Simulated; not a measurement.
**Monolayer VOF2: surface electronic structure**

Aim: the bands that angle-resolved photoemission would see on monolayer VOF2, and the vacuum level.

Main program and level: unnamed code; DFT, r2SCAN+U, plane-wave PAW, default files, scalar-relativistic.

### 1. The structure

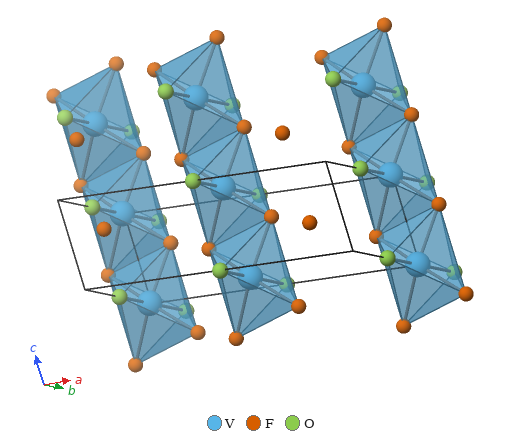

The cell as given, from a free direction (vanadium blue, fluorine orange, oxygen green). 1×1×2 cells are drawn. This picture shows the conventional cell, with its axes. Bonds to atoms that aren't drawn are left out. Some periodic images of atoms are drawn too.

### 2. The crystal that the slab is cut from

The crystal itself, as given and without relaxation, is the reference for what the surface changes.

input.yaml

```yaml
crystal:
  lattice:
    - [5.057731179, -1.8659330577, 0.0]
    - [5.057731179, 1.8659330577, 0.0]
    - [-0.9037214235, 0.0, 2.9498066223]
  atoms:
    - { symbol: V, position: [0.0311365, 0.9688635, 0.0], spin: 2.0 }
    - { symbol: F, position: [0.10626125, 0.15171925, 0.62381475] }
    - { symbol: F, position: [0.84828075, 0.89373875, 0.37618525] }
    - { symbol: O, position: [0.4817535, 0.5182465, 0.0] }
magnetization:
  spin_polarized: true
kpoints:
  mp_grid: { grid: [8, 8, 10] }
scf:
  occupations: { method: fermi_dirac, width: 0.02 }
  n_extra_bands: 12
hamiltonian:
  xc: r2scan
  pseudopotentials: { kind: paw }
  hubbard: [{ species: V, l: d, u_eff: 1.6 }]
output:
  forces: true
  stress: true
  efg: { contact_densities: true }
  dos:
    projected: true
    de: 0.05
    e_range: [-30, 12]
    nscf_kmesh: { grid: [12, 12, 14] }
```

The run is started by

```
> dft run input.yaml --threads 2 --pin off --max-ram 4096MiB --backend cpu --events-out ev --progress --plain --runs-dir out
```

Numbers of over 12 decimals in the logs are rounded to 6 here.

The log of the run:

```text
V: projections on atomic orbitals take those of the free atom [Ne] 3s2 3p6 3d3 4s2, of charge +0.00 (hamiltonian.pseudopotentials.projection_atoms); the dataset's partial waves leave at most 5.8e-7 of an orbital's norm unspanned inside its sphere
F: projections on atomic orbitals take those of the free atom [He] 2s2 2p5, of charge +0.00 (hamiltonian.pseudopotentials.projection_atoms); the dataset's partial waves leave at most 1.6e-8 of an orbital's norm unspanned inside its sphere
O: projections on atomic orbitals take those of the free atom [He] 2s2 2p4, of charge +0.00 (hamiltonian.pseudopotentials.projection_atoms); the dataset's partial waves leave at most 1.9e-8 of an orbital's norm unspanned inside its sphere
scf.n_extra_bands = 12 over 17 filled bands (N_el = 33.0): the run solves 29 bands
Engine: dft, x86_64-unknown-linux-gnu
Pseudopotentials: kind: paw
Pseudopotential: V, paw, valence charge 13, recommended cutoff 500 eV (meta_gga), V.paw
Pseudopotential: F, paw, valence charge 7, recommended cutoff 500 eV (meta_gga), F.paw
Pseudopotential: O, paw, valence charge 6, recommended cutoff 500 eV (meta_gga), O.paw
Functional definition: r2SCAN
  parameter k0 = 0.174
  parameter k1 = 0.065
  parameter a1 = 4.9479
  exchange = r2scan_x(k0 = k0, k1 = k1, a1 = a1)
  correlation = r2scan_c
Crystal: 4 atoms, lattice volume = 55.677 Å³
Basis set: ecut = 500 eV, 1405 PW (Γ), exchange–correlation on 160×160×96 points (64 copies of the dense FFT grid, shifted against one another)
Bands: 29, of which v1, the nominal top of the filled ones, is band 17 counted from 1 (16 counted from 0)
Symmetry: 2 space group operations
Space group: C2 (ITA 5), of the structure as read, at distance tolerance 3.8e-5 Å
Magnetic group: BNS 5.13 (UNI 20), of the structure as read, at distance tolerance 3.8e-5 Å
k-points: 186 of 640 (time reversal used)
Non-local potential: V, projectors of the file, l = 0: 3, l = 1: 2, l = 2: 3, l = 3: 1
Non-local potential: F, projectors of the file, l = 0: 2, l = 1: 2, l = 2: 1
Non-local potential: O, projectors of the file, l = 0: 2, l = 1: 2, l = 2: 1
PAW form: soft (Blöchl's): semilocal exchange-correlation on the pseudo side does not see the compensation charge
PAW frozen core: V, regenerated for the run's functional (the file was generated under x = pbe(κ = 0.804, μ = 0.219515), c = pbe(β = 0.066725))
PAW frozen core: F, regenerated for the run's functional (the file was generated under x = pbe(κ = 0.804, μ = 0.219515), c = pbe(β = 0.066725))
PAW frozen core: O, regenerated for the run's functional (the file was generated under x = pbe(κ = 0.804, μ = 0.219515), c = pbe(β = 0.066725))
PAW one-centre angular grid: V, 590 points (default); XC on 160 Gauss nodes
PAW one-centre angular grid: F, 302 points (default); XC on 160 Gauss nodes
PAW one-centre angular grid: O, 302 points (default); XC on 160 Gauss nodes
Initial density: superposition of atomic densities (chi_scale 0.1, normalization cell, long waves kept (reshape's long-wave potential 0.17 eV rms))
Starting moments: Σ|m| = 2 μB on 1 of 4 sites
Initial wavefunctions: pseudopotential atomic-orbital guess
Functional: x = r2scan, c = r2scan; τ floored in thin density (d = 2e-4 eV/Å³)
SCF iter   1: F=—  HF=-5112.101979 eV  |F-HF|=—  |Δ(HF+E_count)|=         —  Δρ=1.87e-1 (↑1.87e-1 ↓1.29e-1)  dr2=6.71e1  dr2_τ=5.84e-1  dr2_m=7.23e-1  M=1.262 μB ∫|m|=2.950 μB  β_m=1.00  ethr=3.10e-3  ⟨swp⟩=6.1  Hψ=50072  notcnv=0  defer=37
preconditioner: auto → none  [metal: Δε(μ)=0.008 eV  Ē_g=18.602 eV  σ=0.020 eV  W_gap=0.10  n_scr=10 (ndim 8)  ℏωp=24.9 eV  f_vac=0.177  D(μ)=2.72/eV (n_scr^D=32)  sad-step TF]
SCF iter   2: F=—  HF=-5106.612629 eV  |F-HF|=—  |Δ(HF+E_count)|=    5.49e0  Δρ=7.96e-2 (↑7.96e-2 ↓4.06e-2)  dr2=4.47e0  dr2_τ=3.28e-1  dr2_m=8.76e-1  M=1.000 μB ∫|m|=1.669 μB  β_m=0.30  ethr=3.10e-3  ⟨swp⟩=3.3  Hψ=24304  notcnv=0  defer=2387  κ⁻¹=1.0e0(r=1)
SCF iter   3: F=—  HF=-5106.590743 eV  |F-HF|=—  |Δ(HF+E_count)|=   2.19e-2  Δρ=5.72e-2 (↑5.72e-2 ↓2.88e-2)  dr2=1.81e0  dr2_τ=8.11e-2  dr2_m=4.67e-1  M=1.000 μB ∫|m|=2.001 μB  β_m=1.00  ethr=3.10e-3  ⟨swp⟩=2.2  Hψ=20347  notcnv=0  defer=2648  κ⁻¹=9.1e-2(r=2)
SCF iter   4: F=—  HF=-5106.786820 eV  |F-HF|=—  |Δ(HF+E_count)|=   1.96e-1  Δρ=2.62e-2 (↑2.62e-2 ↓1.44e-2)  dr2=4.85e-1  dr2_τ=1.93e-2  dr2_m=3.15e-2  M=1.000 μB ∫|m|=1.750 μB  β_m=0.30  ethr=3.10e-3  ⟨swp⟩=2.0  Hψ=17455  notcnv=0  defer=2825  κ⁻¹=3.8e-3(r=3)
SCF iter   5: F=—  HF=-5106.921295 eV  |F-HF|=—  |Δ(HF+E_count)|=   1.34e-1  Δρ=1.12e-2 (↑1.12e-2 ↓6.85e-3)  dr2=4.06e-2  dr2_τ=2.83e-3  dr2_m=1.45e-2  M=1.000 μB ∫|m|=1.746 μB  β_m=1.00  ethr=1.47e-3  ⟨swp⟩=2.5  Hψ=17343  notcnv=0  defer=2824  κ⁻¹=1.8e-4(r=4)
SCF iter   6: F=—  HF=-5107.005829 eV  |F-HF|=—  |Δ(HF+E_count)|=   8.45e-2  Δρ=4.09e-3 (↑4.09e-3 ↓2.17e-3)  dr2=1.08e-2  dr2_τ=2.70e-4  dr2_m=1.64e-3  M=1.000 μB ∫|m|=1.683 μB  β_m=0.30  ethr=1.23e-4  ⟨swp⟩=2.1  Hψ=17444  notcnv=0  defer=2899  κ⁻¹=2.4e-5(r=5)
SCF iter   7: F=—  HF=-5107.043090 eV  |F-HF|=—  |Δ(HF+E_count)|=   3.73e-2  Δρ=3.00e-3 (↑3.00e-3 ↓1.45e-3)  dr2=3.48e-3  dr2_τ=7.21e-5  dr2_m=1.99e-3  M=1.000 μB ∫|m|=1.655 μB  β_m=1.20  ethr=3.26e-5  ⟨swp⟩=2.3  Hψ=13358  notcnv=0  defer=2899
Mixer restart at iter 7: flushing history
spin-set hold released at iteration 7 (site moments contracting): the magnetisation degrees of freedom join the quasi-Newton model from the next iteration; the mixer history was flushed
SCF iter   8: F=—  HF=-5107.059080 eV  |F-HF|=—  |Δ(HF+E_count)|=   1.60e-2  Δρ=1.18e-3 (↑9.99e-4 ↓1.18e-3)  dr2=4.46e-4  dr2_τ=6.39e-5  dr2_m=2.41e-4  M=1.000 μB ∫|m|=1.616 μB  β_m=1.20  ethr=1.05e-5  ⟨swp⟩=2.0  Hψ=13879  notcnv=0  defer=2899  κ⁻¹=1.0e0(r=1)
SCF iter   9: F=—  HF=-5107.075633 eV  |F-HF|=—  |Δ(HF+E_count)|=   1.66e-2  Δρ=1.79e-3 (↑1.79e-3 ↓4.74e-4)  dr2=2.28e-3  dr2_τ=5.90e-5  dr2_m=3.65e-4  M=1.000 μB ∫|m|=1.564 μB  β_m=1.20  ethr=1.35e-6  ⟨swp⟩=2.0  Hψ=18712  notcnv=0  defer=2893  κ⁻¹=6.0e-1(r=2)
SCF iter  10: F=—  HF=-5107.082996 eV  |F-HF|=—  |Δ(HF+E_count)|=   7.36e-3  Δρ=4.76e-4 (↑2.74e-4 ↓4.76e-4)  dr2=1.04e-4  dr2_τ=1.01e-5  dr2_m=2.52e-5  M=1.000 μB ∫|m|=1.522 μB  β_m=1.20  ethr=1.35e-6  ⟨swp⟩=2.0  Hψ=15893  notcnv=0  defer=2889  κ⁻¹=6.9e-2(r=3)
SCF iter  11: F=—  HF=-5107.084378 eV  |F-HF|=—  |Δ(HF+E_count)|=   1.38e-3  Δρ=3.19e-4 (↑3.19e-4 ↓2.27e-4)  dr2=3.41e-5  dr2_τ=2.32e-6  dr2_m=2.30e-5  M=1.000 μB ∫|m|=1.500 μB  β_m=1.20  ethr=3.16e-7  ⟨swp⟩=2.0  Hψ=15258  notcnv=0  defer=2889  κ⁻¹=2.8e-3(r=4)
SCF iter  12: F=—  HF=-5107.085373 eV  |F-HF|=—  |Δ(HF+E_count)|=   9.95e-4  Δρ=2.46e-4 (↑2.46e-4 ↓1.16e-4)  dr2=1.35e-5  dr2_τ=1.45e-6  dr2_m=1.46e-5  M=1.000 μB ∫|m|=1.481 μB  β_m=1.20  ethr=1.03e-7  ⟨swp⟩=2.2  Hψ=15066  notcnv=0  defer=2889  κ⁻¹=8.5e-4(r=5)
SCF iter  13: F=—  HF=-5107.085765 eV  |F-HF|=—  |Δ(HF+E_count)|=   3.93e-4  Δρ=6.99e-5 (↑6.99e-5 ↓5.60e-5)  dr2=1.59e-6  dr2_τ=1.61e-7  dr2_m=1.33e-6  M=1.000 μB ∫|m|=1.463 μB  β_m=1.20  ethr=4.09e-8  ⟨swp⟩=2.8  Hψ=15366  notcnv=0  defer=2889  κ⁻¹=2.5e-4(r=6)
SCF iter  14: F=—  HF=-5107.085802 eV  |F-HF|=—  |Δ(HF+E_count)|=   3.70e-5  Δρ=3.16e-5 (↑3.16e-5 ↓2.01e-5)  dr2=3.87e-7  dr2_τ=3.17e-8  dr2_m=1.44e-7  M=1.000 μB ∫|m|=1.458 μB  β_m=1.20  ethr=4.81e-9  ⟨swp⟩=2.6  Hψ=14539  notcnv=0  defer=2889  κ⁻¹=9.7e-5(r=7)
SCF iter  15: F=—  HF=-5107.085815 eV  |F-HF|=—  |Δ(HF+E_count)|=   1.28e-5  Δρ=1.13e-5 (↑1.13e-5 ↓1.05e-5)  dr2=4.38e-8  dr2_τ=3.94e-9  dr2_m=1.82e-8  M=1.000 μB ∫|m|=1.456 μB  β_m=1.20  ethr=3.03e-10  ⟨swp⟩=11.2  Hψ=62474  notcnv=0  κ⁻¹=1.2e-5(r=8)
SCF iter  16: F=—  HF=-5107.085818 eV  |F-HF|=—  |Δ(HF+E_count)|=   2.85e-6  Δρ=4.60e-6 (↑3.51e-6 ↓4.60e-6)  dr2=1.21e-8  dr2_τ=6.28e-10  dr2_m=2.76e-9  M=1.000 μB ∫|m|=1.455 μB  β_m=1.20  ethr=1.33e-10  ⟨swp⟩=5.1  Hψ=40165  notcnv=0  κ⁻¹=4.4e-6(r=8)
SCF iter  17: F=-5107.085819 eV  HF=-5107.085819 eV  |F-HF|=7.43e-8  |Δ(HF+E_count)|=   5.41e-7  Δρ=2.19e-6 (↑1.39e-6 ↓2.19e-6)  dr2=2.81e-9  dr2_τ=9.69e-11  dr2_m=7.92e-10  M=1.000 μB ∫|m|=1.455 μB  ethr=3.67e-11  ⟨swp⟩=4.6  Hψ=31439  notcnv=0
SCF 1 converged in 17 iterations: F = -5107.085819 eV  dr2 = 2.81e-9
  greatest PAW one-centre occupation: 1.000 electrons in one spin orbital (limit 2), on the V atom at site 0 (counted from 0), in its partial waves of l = 1
this state was not tested for a lower state beside it, because the mixer in use, unlike msr1, does not test its closes by its own steps (another_mixer; see scf.mixing.algorithm and scf.lower_state_search)
NSCF: frozen V_eff on 554 k-points
SCF converged after 17 iterations
Magnetization: 1.0000 μB (17.0000 up, 16.0000 down)
Absolute magnetization: 1.4555 μB (∫|ρ↑−ρ↓|, with the PAW one-centre terms)
Spin contamination: 0.0388 ħ² per cell (⟨S²⟩ above its minimum at these occupations)
Per-site moments (μB) at R_I (Å): [(0.829700, 0.693677), (0.0063027, 0.822484), (0.0063027, 0.822484), (-0.176125, 0.693677)]
Free energy (F): -5107.085819 eV
Harris-Foulkes:  -5107.085819 eV  (|F-HF|=7.43e-8)
Internal energy: -5107.085819 eV  (E = F + TS)
E sigma→0 (E₀):  -5107.085819 eV
Fermi energy:    3.291555 eV
--- Per-component energies (eV) ---
  E_band       = -480.291336
  E_kinetic    = 920.625121
  E_local      = -3607.649941  (includes V_loc(G=0)·N_el)
  E_nonlocal   = 142.933268
  E_hartree    = 1460.000919
  E_xc         = -356.237051
  E_vxc        = -519.355708  (∫ρ·V_xc dr)
  E_hubbard    = 1.229240  (on-site DFT+U / exact-exchange correction)
  E_vhub       = 0.024931  (the Hubbard potential's part of the band-sum identity)
  E_paw        = -1683.411702  (= ΣΔE_a)
  E_vpaw       = -373.358363  (= ΣTr[D̂ρ^β])
  E_aug_tail   = 0.003281  (compensation charges beyond the density's cutoff)
  E_vtau       = 36.485344  (kinetic-family band-sum trace: ∫τ·v_τ [+ j·A + Jᵃ·Aᵃ] dr)
  E_ewald      = -1984.218449
  E_core_change = -0.360505  (= ΣΔE_core)
  E_smearing   = -0.000000  (= −TS)
  E_closure    = -0.000000  (closes the sum)
  Σ components = -5107.085819   (vs F -5107.085819, Δ=0.00e0)
--- Forces (eV/Å), atoms counted from 1 ---
  atom   1  V      0.00000000    -1.27893802     0.00000000
  atom   2  F     -0.54034254    -0.08052748    -0.15945231
  atom   3  F      0.54034254    -0.08052748     0.15945231
  atom   4  O     -0.00000000     1.43997458    -0.00000000
  max |Σ_I F_I| component: 1.84e-5 eV/Å
--- Stress (GPa, compression-positive) ---
       -5.234023       0.000000       0.621654
        0.000000     -10.237067       0.000000
        0.621583       0.000000      -7.133719
  P = ⅓ Tr σ = -7.5349 GPa (-75.349 kbar)
--- PAW observables at the nuclei: V_zz in 10²¹ V/m², potentials from the cell's mean, atoms counted from 1 ---
  atom   1  V  V_zz =    +2.209084   η = 0.2777   by run symmetry: allowed
            electrostatic potential = -2682.011091 V   contact ρ = 65936.789172 e/Å³   contact ρ_s (e/Å³): all electrons -0.875313, valence +1.408914
  atom   2  F  V_zz =    -7.947147   η = 0.9019   by run symmetry: allowed
            electrostatic potential = -734.911299 V   contact ρ = 3120.865946 e/Å³   contact ρ_s (e/Å³): all electrons +0.050306, valence +0.070167
  atom   3  F  V_zz =    -7.947147   η = 0.9019   by run symmetry: allowed
            electrostatic potential = -734.911299 V   contact ρ = 3120.865946 e/Å³   contact ρ_s (e/Å³): all electrons +0.050306, valence +0.070167
  atom   4  O  V_zz =    -0.048545   η = 0.3687   by run symmetry: allowed
            electrostatic potential = -618.199288 V   contact ρ = 2154.712509 e/Å³   contact ρ_s (e/Å³): all electrons -0.283056, valence -0.674581
--- Band table (eV; the first three rows and the last of 372) ---
  k-point 0 ↑: bands = [... 13 lower, 0.7393, 0.9028, 1.5106, 2.2671, 4.3439, 4.5787, 5.7442, 7.2475, ... 8 higher]
  k-point 1 ↑: bands = [... 13 lower, 0.7446, 0.9304, 1.4172, 2.2528, 4.3397, 4.5426, 5.8002, 7.1685, ... 8 higher]
  k-point 2 ↑: bands = [... 13 lower, 0.6924, 0.9966, 1.1757, 2.2145, 4.3558, 4.4566, 5.8950, 6.9820, ... 8 higher]
  k-point 185 ↓: bands = [... 13 lower, 0.2304, 0.3645, 0.8844, 5.2540, 5.5697, 6.7521, 6.9077, 7.1477, ... 8 higher]
Occupation matrices written to <dir>
```

Wall time 1.8 min (2 threads of Intel Xeon 6975P-C (Granite Rapids), shared host); peak memory 1.7 GiB.

In the SCF lines HF is the Harris–Foulkes energy and dr2 the Hartree energy of the density residual, in eV; the loop may stop once dr2 is under the threshold and the program's other checks hold. Hψ counts applications of the Hamiltonian.

Numbers from this step:

| Property | Result |
| --- | --- |
| free energy | -5107.0858 eV |
| Fermi energy | 3.292 eV |
| magnetization | 1.0000 μB |
| absolute magnetization | 1.456 μB |
| site moments | 0.8297, 0.006303, 0.006303, -0.1761 μB |
| symmetry operations | 2 |
| pressure | -7.535 GPa |
| gap on the k-mesh | 2.018 eV |
| zero of energy | valence-band maximum |
| share of occupied states in no projected shell | 0.0038 of the occupied states in the window |

Recipe: projected DOS times atomic cross section and asymmetry factor (linear light, 0° from the polarisation), occupied states only, Fermi edge at 300 K, a Lorentzian width of 0.1 eV growing by 0.08 eV per eV of binding energy, and a resolution of 0.2 eV. Curves are cut 10 eV under the photon energy, above any shell that the free atom's threshold puts out of reach, or at the lower edge of the window: 11.2 eV at 21.2 eV, 24.9 eV at 150 eV, 24.9 eV at 1486.7 eV, 24.9 eV at 2984.3 eV and 24.9 eV at 5950 eV. Matrix elements of the solid and inelastic losses aren't modelled, nor non-dipole terms, which matter above 3 keV.

Share of each shell in the spectrum's area (%), by photon energy:

```tsv
shell	21.2 eV	150 eV	1486.7 eV	2984.3 eV	5950 eV
V 4s	0.0	0.1	1.0	1.6	2.5
V 3d	9.8	14.9	3.1	1.2	0.4
F 2s	0.0	19.4	63.9	70.1	73.0
F 2p	51.9	45.5	9.4	4.5	2.1
O 2s	0.0	8.1	20.6	21.6	21.6
O 2p	38.2	11.9	1.9	0.9	0.4
```

Cross sections used, in Mb an electron:

```tsv
shell	21.2 eV	150 eV	1486.7 eV	2984.3 eV	5950 eV
V 4s	0.075	0.013	2.5e-4	5.8e-5	1.2e-5
V 3d	2.0	0.22	1.4e-4	8.9e-6	4.7e-7
F 2s	-	0.17	0.0014	2.2e-4	3.0e-5
F 2p	2.0	0.16	1.3e-4	1.0e-5	6.9e-7
O 2s	-	0.15	9.4e-4	1.4e-4	1.8e-5
O 2p	2.7	0.098	6.3e-5	4.7e-6	3.1e-7
```

This run is spin-polarised, with a net moment of 1.00 μB a cell.

[end of part 1 of 4]

[Logs are printed without paths, hosts, clocks, repeated set-up lines and the standing remarks that a program may print on its own settings, such as how far it seeks lower states.]

[Hosts, paths, dates, database ids (printed as entryN), source tags and the programs' standing remarks are cut or masked in the printed files.]

[Maps of the electrostatic potential energy from the program leave out the sawtooth potential of an applied field or a dipole correction, so their vacuum need not be flat; work functions include it.]
